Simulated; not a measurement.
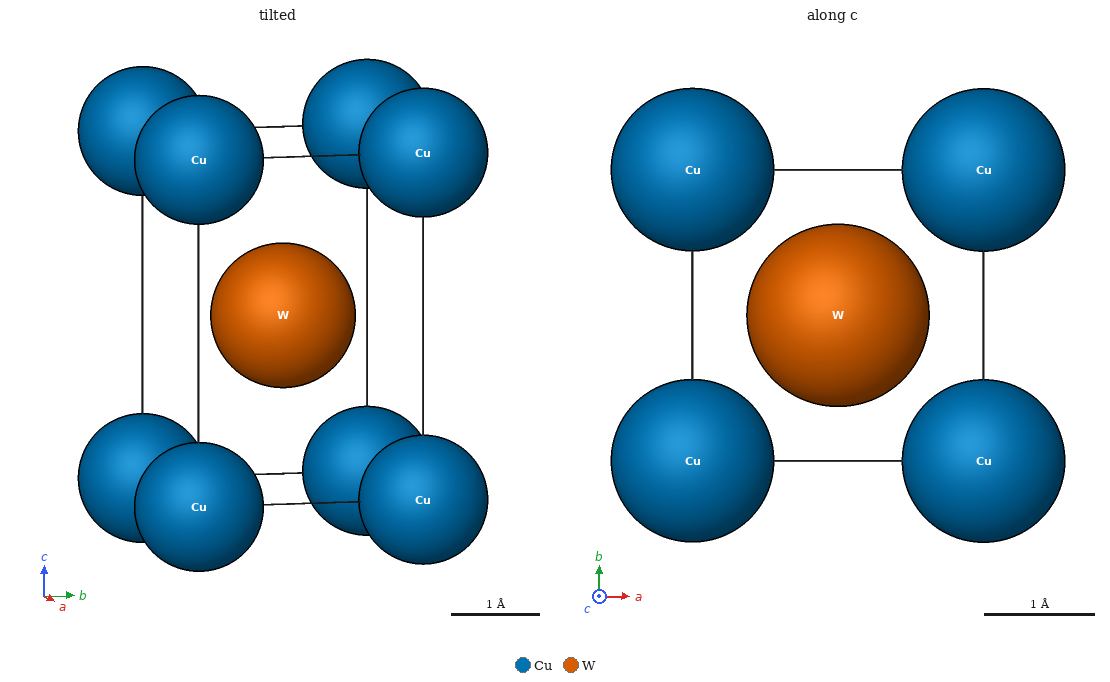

Shown here is a spheres-only view of the crystal, taken slightly off an axis and along the c axis. The unit cell is drawn as a box. Cell: a = 2.65 Å, b = 2.65 Å, c = 4.01 Å, α = 90.00°, β = 90.00°, γ = 90.06°.

Its origin is a structure type filled with these elements by a generator (whether the compound takes this form wasn't checked). Earlier steps of the study may have refined or changed the cell and positions. An electronic-structure calculation with the program was run on it.

Question: State composition, symmetry and coordination.

Answer: The structure is one of CuW. Within 0.01 Å the space group is P4/mmm (No. 123), primitive tetragonal: CuAu (L1₀) type. With Z = 1, the cell contains 1 Cu, 1 W. The Cu atoms are each bonded to eight W and four Cu in a cuboctahedral arrangement (about 2.7 Å to W, 2.6 Å to Cu). The neighbours of W are eight Cu and four W in a cuboctahedral arrangement (about 2.7 Å to Cu, 2.6 Å to W).

Method used: DFT PBE, scalar-relativistic, plane waves, PAW. It ran with a plane-wave cutoff of 420 eV, a 22×22×14 k-point grid, Gaussian smearing of 0.1 eV, no spin polarisation.

Question: Metal or not?

Answer: A metal: bands cross the Fermi level.

Question: What are the atomic charges by Bader's partition?

Answer: Cu -0.25 e; W +0.25 e.

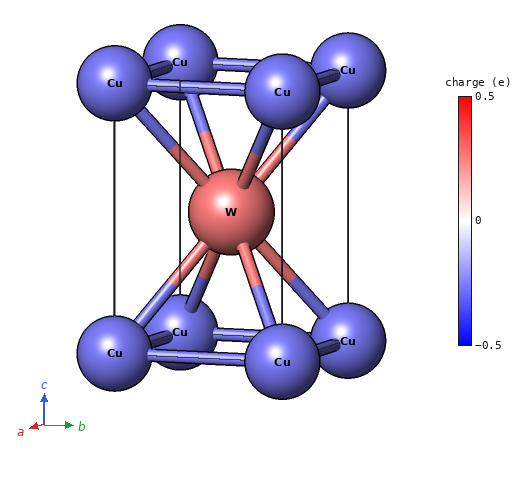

The atoms coloured by those charges. The run's cell of 2 atoms is drawn.

Question: Do the forces and the stress vanish for this geometry?

Answer: Yes. All forces vanish to within 0.01 eV/Å. The pressure is 0.0 GPa, close to zero.

The PBE single point behind this (2 atoms in its input) needed 1.7 min of wall time on one thread of Intel Xeon Platinum 8259CL (Skylake/Cascade Lake), with a peak memory of 1 GiB. The command was `dft run input.yaml --threads 1 --pin off --max-ram 2560MiB --backend cpu --events-out ev --progress --plain --runs-dir out`. The host was shared, and the program was a development build.
